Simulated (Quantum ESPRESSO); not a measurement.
# Neighbours in YAs, shell by shell

YAs, cubic, space group Fm3̄m (No. 225), with a = 5.749 Å. Cell and atoms were relaxed with PBEsol in Quantum ESPRESSO.

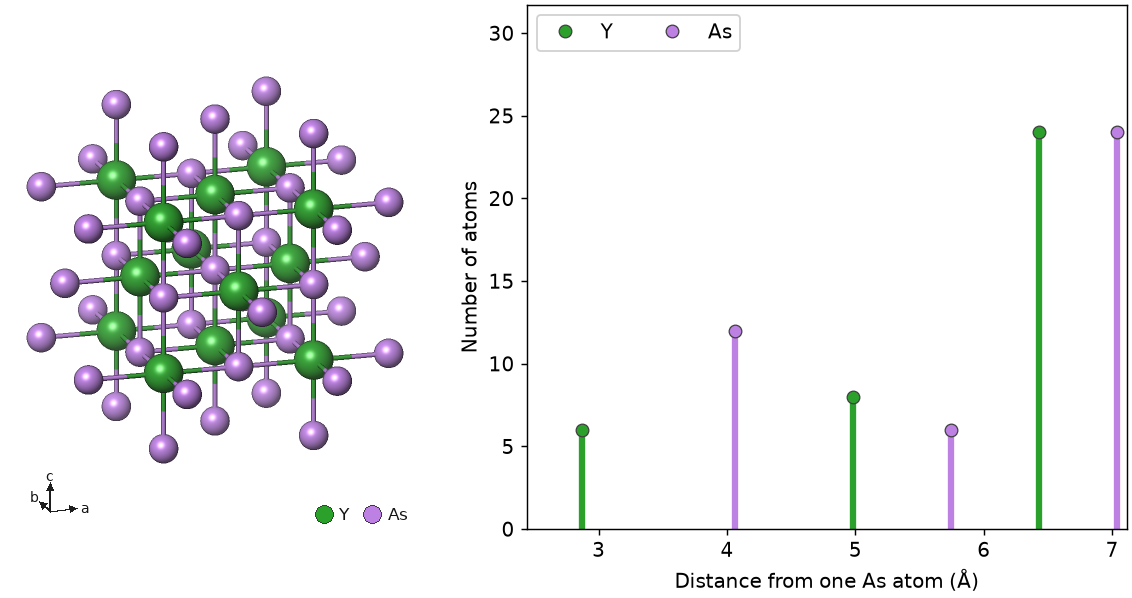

Counting outward from one As, the atoms come in shells: 6 Y at 2.87 Å, 12 As at 4.07 Å, 8 Y at 4.98 Å and 6 As at 5.75 Å. These are the distances at which a pair distribution function of the crystal peaks. The nearest other As atoms lie 4.07 Å away, 1.41 times as far as the first shell.

```
distance (Å)  element  atoms
       2.874        Y      6
       4.065       As     12
       4.979        Y      8
       5.749       As      6
       6.427        Y     24
       7.041       As     24
```

The run (Quantum ESPRESSO's pw.x, cell relaxation, PBEsol, YAs, 2 atoms, k-mesh 10×10×10, cutoff 1142.9 eV) took 44 s on 4 MPI ranks of Intel Xeon Platinum 8488C (Sapphire Rapids), shared host.

[This study's Quantum ESPRESSO runs used version 7.5.]
